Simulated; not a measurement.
## Run report: OsW₁₅, geometry relaxation (part 1 of 3)

OsW₁₅ (slab, 16 atoms in the cell), computed with DFT PBEsol, scalar-relativistic, plane waves, PAW, no spin polarisation.

The structure derives from an entry of the Crystallography Open Database. The input holds or restrains some coordinates. Forces given for the steps count only the free coordinates. It belongs to a series of runs on one base structure; here: Os in place of W, atoms relaxed.

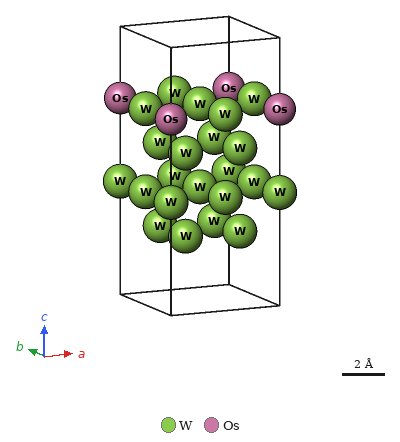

The starting structure (spheres-only view of the cell of the calculation, with the vacuum cut short, seen slightly off an axis). An atom can appear more than once, as a periodic image.

The input
```yaml
crystal:
  lattice:
    - [5.74170706, 0.0, 0.0]
    - [0.0, 5.74170706, 0.0]
    - [0.0, 0.0, 24.09000018]
  atoms:
    - { symbol: W, position: [0.25, 0.25, 0.3735990009] }
    - { symbol: W, position: [0.25, 0.75, 0.3735990009] }
    - { symbol: W, position: [0.75, 0.25, 0.3735990009] }
    - { symbol: W, position: [0.75, 0.75, 0.3735990009] }
    - { symbol: W, position: [0.0, 0.0, 0.4578663303] }
    - { symbol: W, position: [0.0, 0.5, 0.4578663303] }
    - { symbol: W, position: [0.5, 0.0, 0.4578663303] }
    - { symbol: W, position: [0.5, 0.5, 0.4578663303] }
    - { symbol: W, position: [0.25, 0.25, 0.5421336697] }
    - { symbol: W, position: [0.25, 0.75, 0.5421336697] }
    - { symbol: W, position: [0.75, 0.25, 0.5421336697] }
    - { symbol: W, position: [0.75, 0.75, 0.5421336697] }
    - { symbol: Os, position: [0.0, 0.0, 0.6264009991] }
    - { symbol: W, position: [0.0, 0.5, 0.6264009991] }
    - { symbol: W, position: [0.5, 0.0, 0.6264009991] }
    - { symbol: W, position: [0.5, 0.5, 0.6264009991] }
basis:
  ecutwfc: 420.0
  fft_grid_basis: typed
kpoints:
  mp_grid: { grid: [5, 5, 1] }
hamiltonian:
  xc: pbesol
  pseudopotentials: { kind: paw }
scf:
  occupations: { method: gaussian, width: 0.1 }
output:
  forces: true
  eigenvalues: true
efield:
  axis: 3
  dipole_correction: true
  ramp_width: 0.04
relax:
  adjacent_minimum: "off"
  f_tol: 0.04
  max_steps: 40
  constraints: [{ sites: [0, 1, 2, 3, 4, 5, 6, 7] }]
```

Hardware: 4 threads of Arm Neoverse V1, 24 GiB of memory available, shared host.

Launched with:
```bash
dft run input.yaml --threads 4 --pin off --max-ram 8847MiB --backend cpu --events-out ev --progress --plain --runs-dir out
```

Output
```
Engine: dft, aarch64-unknown-linux-gnu
Pseudopotentials: kind: paw
Pseudopotential: W, paw, valence charge 14, recommended cutoff 420 eV (normal), W.paw
Pseudopotential: Os, paw, valence charge 16, recommended cutoff 420 eV (normal), Os.paw
Functional definition: PBEsol
  exchange = pbesol_x
  correlation = pbesol_c
Crystal: 16 atoms, lattice volume = 794.180 Å³
Basis set: ecut = 420 eV, 15653 PW (Γ), exchange–correlation on 80×80×324 points (8 copies of the dense FFT grid, shifted against one another)
Bands: 136, of which v1, the nominal top of the filled ones, is band 113 counted from 1 (112 counted from 0)
Symmetry: 8 space group operations
Space group: P4mm (ITA 99), of the structure as read, at distance tolerance 9.3e-5 Å
k-points: 6 of 25
Non-local potential: W, projectors of the file, l = 0: 3, l = 1: 2, l = 2: 2, l = 3: 1
Non-local potential: Os, projectors of the file, l = 0: 3, l = 1: 2, l = 2: 2, l = 3: 1
PAW form: soft (Blöchl's): semilocal exchange-correlation on the pseudo side does not see the compensation charge
PAW frozen core: W, regenerated for the run's functional, and the local potential with it (the file was generated under x = pbe(κ = 0.804, μ = 0.2195149727645171), c = pbe(β = 0.06672455060314922))
PAW frozen core: Os, regenerated for the run's functional, and the local potential with it (the file was generated under x = pbe(κ = 0.804, μ = 0.2195149727645171), c = pbe(β = 0.06672455060314922))
PAW one-centre angular grid: W, 590 points (default); XC on 64 Gauss nodes
PAW one-centre angular grid: Os, 590 points (default); XC on 64 Gauss nodes
Initial density: superposition of atomic densities (neutral atoms: chi_scale 0, normalization atom), corrected by the library's trained network
Initial wavefunctions: pseudopotential atomic-orbital guess
Functional: x = pbesol(κ = 0.804, μ = 0.12345679012345678), c = pbesol(β = 0.046)
SCF iter   1: F=—  HF=-165076.634842 eV  |F-HF|=—  |Δ(HF+E_count)|=         —  Δρ=1.58e-2  dr2=2.06e1  ethr=1.77e-3  p=-0.005 e·Å  D=-1.15e-3 V/Å  ΔV_dip=0.03 eV  dr2_dipole=9.25e-2  V_vac-E_F(+/−)=4.92/4.89 eV  ⟨swp⟩=10.2  Hψ=4175  notcnv=0
efield: sawtooth ramp at fractional position 0.9800 (placed from the atoms, in the widest stretch of the axis that holds none; the zero of the levels goes with the place), width 0.0400; the density the first Hamiltonian is built on has a dipole p = -0.005 e·Å; the dipole correction subtracts the counter field D = -1.15e-3 V/Å, which shifts the + side's vacuum level by +0.03 eV against the − side's; the planar-averaged density in the ramp window peaks in size at 4.2e-6 e/Å³
preconditioner: auto → LDOS  [metal: Δε(μ)=0.090 eV  Ē_g=3.791 eV  σ=0.100 eV  W_gap=0.44  n_scr=140 (ndim 8)  ℏωp=13.0 eV  f_vac=0.577  D(μ)=18.38/eV (n_scr^D=110)  β→1.0]
SCF iter   2: F=—  HF=-165076.061961 eV  |F-HF|=—  |Δ(HF+E_count)|=   5.73e-1  Δρ=1.19e-2  dr2=1.15e1  ethr=1.77e-3  p=0.005 e·Å  D=1.15e-3 V/Å  ΔV_dip=-0.03 eV  dr2_dipole=3.04e0  V_vac-E_F(+/−)=4.78/4.80 eV  ⟨swp⟩=2.7  Hψ=1215  notcnv=0  defer=70
SCF iter   3: F=—  HF=-165075.819234 eV  |F-HF|=—  |Δ(HF+E_count)|=   2.43e-1  Δρ=2.01e-3  dr2=2.85e-1  ethr=1.77e-3  p=0.008 e·Å  D=1.75e-3 V/Å  ΔV_dip=-0.04 eV  dr2_dipole=1.63e-2  V_vac-E_F(+/−)=4.73/4.78 eV  ⟨swp⟩=2.0  Hψ=970  notcnv=0  defer=70
SCF iter   4: F=—  HF=-165075.816440 eV  |F-HF|=—  |Δ(HF+E_count)|=   2.79e-3  Δρ=7.78e-4  dr2=4.21e-2  ethr=1.26e-4  p=0.005 e·Å  D=1.03e-3 V/Å  ΔV_dip=-0.02 eV  dr2_dipole=5.18e-3  V_vac-E_F(+/−)=4.73/4.75 eV  ⟨swp⟩=1.8  Hψ=901  notcnv=0  defer=66
SCF iter   5: F=—  HF=-165075.815196 eV  |F-HF|=—  |Δ(HF+E_count)|=   1.24e-3  Δρ=2.78e-4  dr2=5.50e-3  ethr=1.86e-5  p=0.006 e·Å  D=1.35e-3 V/Å  ΔV_dip=-0.03 eV  dr2_dipole=2.09e-3  V_vac-E_F(+/−)=4.71/4.75 eV  ⟨swp⟩=2.0  Hψ=1011  notcnv=0  defer=66
SCF iter   6: F=—  HF=-165075.815080 eV  |F-HF|=—  |Δ(HF+E_count)|=   1.16e-4  Δρ=1.12e-4  dr2=6.14e-4  ethr=2.43e-6  p=0.006 e·Å  D=1.27e-3 V/Å  ΔV_dip=-0.03 eV  dr2_dipole=1.08e-4  V_vac-E_F(+/−)=4.71/4.74 eV  ⟨swp⟩=1.8  Hψ=854  notcnv=0  defer=66
SCF iter   7: F=-165075.815060 eV  HF=-165075.815057 eV  |F-HF|=2.25e-6  |Δ(HF+E_count)|=   2.29e-5  Δρ=2.68e-5  dr2=6.62e-6  ethr=1.77e-8  p=0.006 e·Å  D=1.32e-3 V/Å  ΔV_dip=-0.03 eV  dr2_dipole=3.84e-7  V_vac-E_F(+/−)=4.71/4.74 eV  ⟨swp⟩=14.8  Hψ=4526  notcnv=0
SCF 1 converged in 7 iterations: F = -165075.815060 eV  dr2 = 6.62e-6
  greatest PAW one-centre occupation: 1.000 electrons in one spin orbital (limit 2), on the W atom at site 14 (counted from 0), in its partial waves of l = 0
relax step   1: F+E_penalty+E_count = -165075.81505959 eV  Δ(F+E_penalty+E_count) = +0.000e0 eV  max|allowed force component| = 2.013e0 eV/Å  Δτ_max = 0.0000 Å  (7 SCF iters, dr2 threshold 4.00e-5 eV, accepted)
Initial density: handed on by an earlier stage of this run
Initial wavefunctions: those handed on with the density
SCF iter   1: F=—  HF=-165077.144813 eV  |F-HF|=—  |Δ(HF+E_count)|=         —  Δρ=1.21e-2  dr2=8.41e0  ethr=3.10e-3  p=0.006 e·Å  D=1.32e-3 V/Å  ΔV_dip=-0.03 eV  dr2_dipole=8.93e-1  V_vac-E_F(+/−)=4.75/4.78 eV  ⟨swp⟩=5.0  Hψ=1791  notcnv=0  defer=34
efield: sawtooth ramp at fractional position 0.9800 (handed on by an earlier solve), width 0.0400; the density the first Hamiltonian is built on has a dipole p = 0.006 e·Å; the dipole correction subtracts the counter field D = 1.32e-3 V/Å, which shifts the + side's vacuum level by -0.03 eV against the − side's; the planar-averaged density in the ramp window peaks in size at 2.3e-6 e/Å³
preconditioner: auto → LDOS  [metal: Δε(μ)=0.035 eV  Ē_g=3.852 eV  σ=0.100 eV  W_gap=0.19  n_scr=140 (ndim 8)  ℏωp=13.0 eV  f_vac=0.582  D(μ)=15.79/eV (n_scr^D=94)  β→1.0]
SCF iter   2: F=—  HF=-165077.058776 eV  |F-HF|=—  |Δ(HF+E_count)|=   8.60e-2  Δρ=1.10e-2  dr2=9.71e0  ethr=3.10e-3  p=0.067 e·Å  D=1.53e-2 V/Å  ΔV_dip=-0.37 eV  dr2_dipole=1.52e0  V_vac-E_F(+/−)=4.38/4.75 eV  ⟨swp⟩=2.7  Hψ=1310  notcnv=0  defer=67
SCF iter   3: F=—  HF=-165076.643671 eV  |F-HF|=—  |Δ(HF+E_count)|=   4.15e-1  Δρ=1.43e-3  dr2=8.12e-2  ethr=3.10e-3  p=0.042 e·Å  D=9.50e-3 V/Å  ΔV_dip=-0.23 eV  dr2_dipole=7.90e-3  V_vac-E_F(+/−)=4.53/4.76 eV  ⟨swp⟩=2.0  Hψ=1056  notcnv=0  defer=67
SCF iter   4: F=—  HF=-165076.629072 eV  |F-HF|=—  |Δ(HF+E_count)|=   1.46e-2  Δρ=6.43e-4  dr2=1.82e-2  ethr=3.59e-5  p=0.043 e·Å  D=9.74e-3 V/Å  ΔV_dip=-0.23 eV  dr2_dipole=4.67e-4  V_vac-E_F(+/−)=4.51/4.75 eV  ⟨swp⟩=3.0  Hψ=1383  notcnv=0  defer=67
SCF iter   5: F=—  HF=-165076.627985 eV  |F-HF|=—  |Δ(HF+E_count)|=   1.09e-3  Δρ=1.70e-4  dr2=1.27e-3  ethr=8.05e-6  p=0.039 e·Å  D=8.89e-3 V/Å  ΔV_dip=-0.21 eV  dr2_dipole=2.66e-4  V_vac-E_F(+/−)=4.52/4.74 eV  ⟨swp⟩=2.0  Hψ=1335  notcnv=0  defer=67
SCF iter   6: F=-165076.627949 eV  HF=-165076.627992 eV  |F-HF|=4.31e-5  |Δ(HF+E_count)|=   7.19e-6  Δρ=4.85e-5  dr2=6.50e-5  ethr=4.42e-8  p=0.039 e·Å  D=8.79e-3 V/Å  ΔV_dip=-0.21 eV  dr2_dipole=3.12e-6  V_vac-E_F(+/−)=4.52/4.73 eV  ⟨swp⟩=14.7  Hψ=4545  notcnv=0
SCF 2 converged in 6 iterations: F = -165076.627949 eV  dr2 = 6.50e-5
[... from here on the iterations of each SCF are left out, up to the last one ...]
relax step   2: F+E_penalty+E_count = -165076.62794887 eV  Δ(F+E_penalty+E_count) = -8.129e-1 eV  max|allowed force component| = 7.920e-1 eV/Å  Δτ_max = 0.1949 Å  (6 SCF iters, dr2 threshold 1.00e-4 eV, accepted)
efield: sawtooth ramp at fractional position 0.9800 (handed on by an earlier solve), width 0.0400; the density the first Hamiltonian is built on has a dipole p = 0.039 e·Å; the dipole correction subtracts the counter field D = 8.79e-3 V/Å, which shifts the + side's vacuum level by -0.21 eV against the − side's; the planar-averaged density in the ramp window peaks in size at 7.4e-7 e/Å³
preconditioner: auto → LDOS  [metal: Δε(μ)=0.035 eV  Ē_g=3.959 eV  σ=0.100 eV  W_gap=0.20  n_scr=140 (ndim 8)  ℏωp=13.0 eV  f_vac=0.591  D(μ)=16.85/eV (n_scr^D=102)  β→1.0]
SCF 3 converged in 7 iterations: F = -165077.079912 eV  dr2 = 1.01e-5
relax step   3: F+E_penalty+E_count = -165077.07991190 eV  Δ(F+E_penalty+E_count) = -4.520e-1 eV  max|allowed force component| = 5.216e-1 eV/Å  Δτ_max = 0.1972 Å  (7 SCF iters, dr2 threshold 3.92e-5 eV, accepted)
efield: sawtooth ramp at fractional position 0.9800 (handed on by an earlier solve), width 0.0400; the density the first Hamiltonian is built on has a dipole p = 0.056 e·Å; the dipole correction subtracts the counter field D = 1.27e-2 V/Å, which shifts the + side's vacuum level by -0.30 eV against the − side's; the planar-averaged density in the ramp window peaks in size at 1.5e-6 e/Å³
preconditioner: auto → LDOS  [metal: Δε(μ)=0.017 eV  Ē_g=4.052 eV  σ=0.100 eV  W_gap=0.09  n_scr=140 (ndim 8)  ℏωp=13.0 eV  f_vac=0.597  D(μ)=18.64/eV (n_scr^D=110)  β→1.0]
SCF 4 converged in 7 iterations: F = -165077.181563 eV  dr2 = 1.95e-5
relax step   4: F+E_penalty+E_count = -165077.18156301 eV  Δ(F+E_penalty+E_count) = -1.017e-1 eV  max|allowed force component| = 2.729e-1 eV/Å  Δτ_max = 0.1635 Å  (7 SCF iters, dr2 threshold 4.21e-5 eV, accepted)
efield: sawtooth ramp at fractional position 0.9800 (handed on by an earlier solve), width 0.0400; the density the first Hamiltonian is built on has a dipole p = 0.069 e·Å; the dipole correction subtracts the counter field D = 1.56e-2 V/Å, which shifts the + side's vacuum level by -0.38 eV against the − side's; the planar-averaged density in the ramp window peaks in size at 1.4e-6 e/Å³
preconditioner: auto → LDOS  [metal: Δε(μ)=0.019 eV  Ē_g=4.003 eV  σ=0.100 eV  W_gap=0.10  n_scr=140 (ndim 8)  ℏωp=13.0 eV  f_vac=0.595  D(μ)=17.79/eV (n_scr^D=102)  β→1.0]
SCF 5 converged in 5 iterations: F = -165077.193255 eV  dr2 = 6.31e-6
relax step   5: F+E_penalty+E_count = -165077.19325472 eV  Δ(F+E_penalty+E_count) = -1.169e-2 eV  max|allowed force component| = 1.772e-1 eV/Å  Δτ_max = 0.0176 Å  (5 SCF iters, dr2 threshold 2.04e-5 eV, accepted)
efield: sawtooth ramp at fractional position 0.9800 (handed on by an earlier solve), width 0.0400; the density the first Hamiltonian is built on has a dipole p = 0.069 e·Å; the dipole correction subtracts the counter field D = 1.57e-2 V/Å, which shifts the + side's vacuum level by -0.38 eV against the − side's; the planar-averaged density in the ramp window peaks in size at 1.1e-6 e/Å³
preconditioner: auto → LDOS  [metal: Δε(μ)=0.022 eV  Ē_g=3.997 eV  σ=0.100 eV  W_gap=0.12  n_scr=140 (ndim 8)  ℏωp=13.0 eV  f_vac=0.594  D(μ)=17.74/eV (n_scr^D=102)  β→1.0]
SCF 6 converged in 6 iterations: F = -165077.204049 eV  dr2 = 5.31e-6
relax step   6: F+E_penalty+E_count = -165077.20404871 eV  Δ(F+E_penalty+E_count) = -1.079e-2 eV  max|allowed force component| = 2.069e-1 eV/Å  Δτ_max = 0.0301 Å  (6 SCF iters, dr2 threshold 8.59e-6 eV, accepted)
efield: sawtooth ramp at fractional position 0.9800 (handed on by an earlier solve), width 0.0400; the density the first Hamiltonian is built on has a dipole p = 0.070 e·Å; the dipole correction subtracts the counter field D = 1.59e-2 V/Å, which shifts the + side's vacuum level by -0.38 eV against the − side's; the planar-averaged density in the ramp window peaks in size at 1.4e-6 e/Å³
preconditioner: auto → LDOS  [metal: Δε(μ)=0.015 eV  Ē_g=4.003 eV  σ=0.100 eV  W_gap=0.09  n_scr=140 (ndim 8)  ℏωp=13.0 eV  f_vac=0.594  D(μ)=19.09/eV (n_scr^D=110)  β→1.0]
SCF 7 converged in 7 iterations: F = -165077.146813 eV  dr2 = 5.25e-6
relax step   7: F+E_penalty+E_count = -165077.14681347 eV  Δ(F+E_penalty+E_count) = +5.724e-2 eV  max|allowed force component| = 1.008e0 eV/Å  Δτ_max = 0.1952 Å  (7 SCF iters, dr2 threshold 1.80e-5 eV, rejected (line search))
efield: sawtooth ramp at fractional position 0.9800 (handed on by an earlier solve), width 0.0400; the density the first Hamiltonian is built on has a dipole p = 0.075 e·Å; the dipole correction subtracts the counter field D = 1.70e-2 V/Å, which shifts the + side's vacuum level by -0.41 eV against the − side's; the planar-averaged density in the ramp window peaks in size at 9.4e-7 e/Å³
preconditioner: auto → LDOS  [metal: Δε(μ)=0.039 eV  Ē_g=4.007 eV  σ=0.100 eV  W_gap=0.22  n_scr=140 (ndim 8)  ℏωp=13.0 eV  f_vac=0.595  D(μ)=18.06/eV (n_scr^D=110)  β→1.0]
SCF 8 converged in 9 iterations: F = -165077.215612 eV  dr2 = 3.39e-8
relax step   8: F+E_penalty+E_count = -165077.21561218 eV  Δ(F+E_penalty+E_count) = -1.156e-2 eV  max|allowed force component| = 1.591e-1 eV/Å  Δτ_max = 0.0425 Å  (9 SCF iters, accepted)
efield: sawtooth ramp at fractional position 0.9800 (handed on by an earlier solve), width 0.0400; the density the first Hamiltonian is built on has a dipole p = 0.072 e·Å; the dipole correction subtracts the counter field D = 1.63e-2 V/Å, which shifts the + side's vacuum level by -0.39 eV against the − side's; the planar-averaged density in the ramp window peaks in size at 1.3e-6 e/Å³
preconditioner: auto → LDOS  [metal: Δε(μ)=0.023 eV  Ē_g=4.002 eV  σ=0.100 eV  W_gap=0.13  n_scr=140 (ndim 8)  ℏωp=13.0 eV  f_vac=0.594  D(μ)=18.54/eV (n_scr^D=110)  β→1.0]
SCF 9 converged in 6 iterations: F = -165077.220156 eV  dr2 = 2.03e-6
relax step   9: F+E_penalty+E_count = -165077.22015573 eV  Δ(F+E_penalty+E_count) = -4.544e-3 eV  max|allowed force component| = 4.127e-2 eV/Å  Δτ_max = 0.0461 Å  (6 SCF iters, dr2 threshold 1.50e-5 eV, accepted)
```

The PBEsol relaxation behind this (16 atoms in its input) took 3.4 min (wall time) on 4 threads of Arm Neoverse V1. The machine was shared, and the program was a development build.
